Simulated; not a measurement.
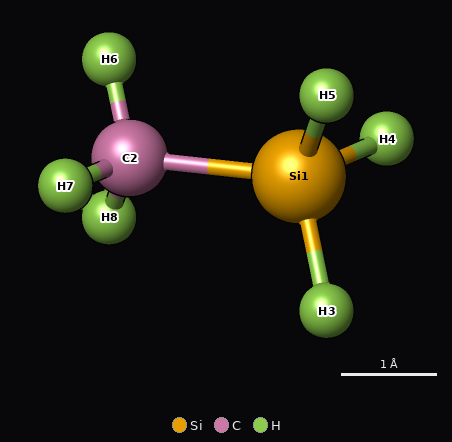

Fig. 1: The structure as given in the input (ball-and-stick view, seen at a tilt; atoms are numbered from 1 in the order of the input).

Single-point calculation of CH₆Si

CH₆Si, computed with RKS PBE0-D4/def2-TZVPP.

The geometry comes from this level: PBE0-D4/def2-TZVP.

What the program printed
```
Functional definition: PBE0
  name "PBE0"
  cite "Adamo & Barone, J. Chem. Phys. 110, 6158 (1999) doi:10.1063/1.478522"
  cite "Perdew, Burke & Ernzerhof, Phys. Rev. Lett. 77, 3865 (1996) doi:10.1103/PhysRevLett.77.3865"
  parent pbe
  parameter a = 0.25
  parameter kappa = 0.804
  parameter beta = 0.06672455060314922
  exchange = (1 - a)*pbe_x(kappa = kappa, mu = beta*pi^2/3) + a*exact_x
  correlation = pbe_c(beta = beta)
825 factors; their error is unknown
mean field evaluation 1: about -9003.5387 eV, gradient 4.6e1 eV
mean field evaluation 2: about -9001.7190 eV, gradient 5.0e1 eV
mean field evaluation 4: about -9008.3614 eV, gradient 6.5e-1 eV
mean field evaluation 8: about -9008.3725 eV, gradient 1.3e-2 eV
mean field -9008.37247879 eV, -331.0515825014 hartree, gradient 4.3e-5 eV, S^2 0.000000; 0 other end points of the search recorded, 0 dependent functions left out
reference -9008.37250758 eV, -331.0515835595 hartree; 13, 13 occupied and 144, 144 virtual orbitals, 825 factors
Total energy: -9008.45681079 eV, -331.0546816451 hartree
```

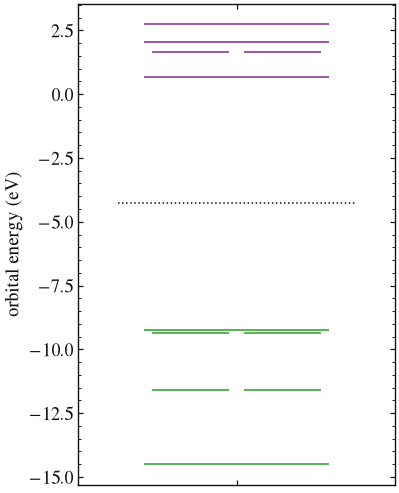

Fig. 2: Orbital energies near the frontier; the dotted line parts filled from empty levels, and levels within 0.02 eV of each other stand side by side. Highest filled −9.23 eV, lowest empty 0.69 eV, 9.92 eV apart.

This output came from the following input.

Input
```yaml
crystal:
  periodic: [false, false, false]
  atoms:
    - {symbol: Si, position_ang: [-1.197922, 0.273094, -0.017409]}
    - {symbol: C, position_ang: [-0.434173, -1.257558, 0.739584]}
    - {symbol: H, position_ang: [-0.887240, 0.351533, -1.470663]}
    - {symbol: H, position_ang: [-2.677457, 0.258198, 0.141609]}
    - {symbol: H, position_ang: [-0.672208, 1.501527, 0.637723]}
    - {symbol: H, position_ang: [-0.659688, -1.317340, 1.806516]}
    - {symbol: H, position_ang: [0.651678, -1.246194, 0.622410]}
    - {symbol: H, position_ang: [-0.817709, -2.160867, 0.260305]}
basis:
  gaussian: {orbitals: def2-TZVPP}
hamiltonian: {xc: pbe0, dispersion: d4}
output: {orbitals: {seedname: orbitals}}
```

Command:
```bash
dft run in.yaml --threads 4 --pin off --events-out ev --progress --plain --max-ram 9574MiB
```

Key numbers

| quantity | value |
| --- | --- |
| outcome | converged |
| total energy | −9008.4568 eV |
| mean-field energy | −9008.3725 eV |
| dispersion energy | −0.0843 eV |
| SCF solution under orbital rotations | stable |
| HOMO | −9.23 eV |
| LUMO | 0.69 eV |
| hardware | 4 threads of Arm Neoverse V1, 23 GiB of memory available, shared host |
| wall time | 0.75 s (CPU time 2.5 s) |
| peak memory | 0.53 GiB |
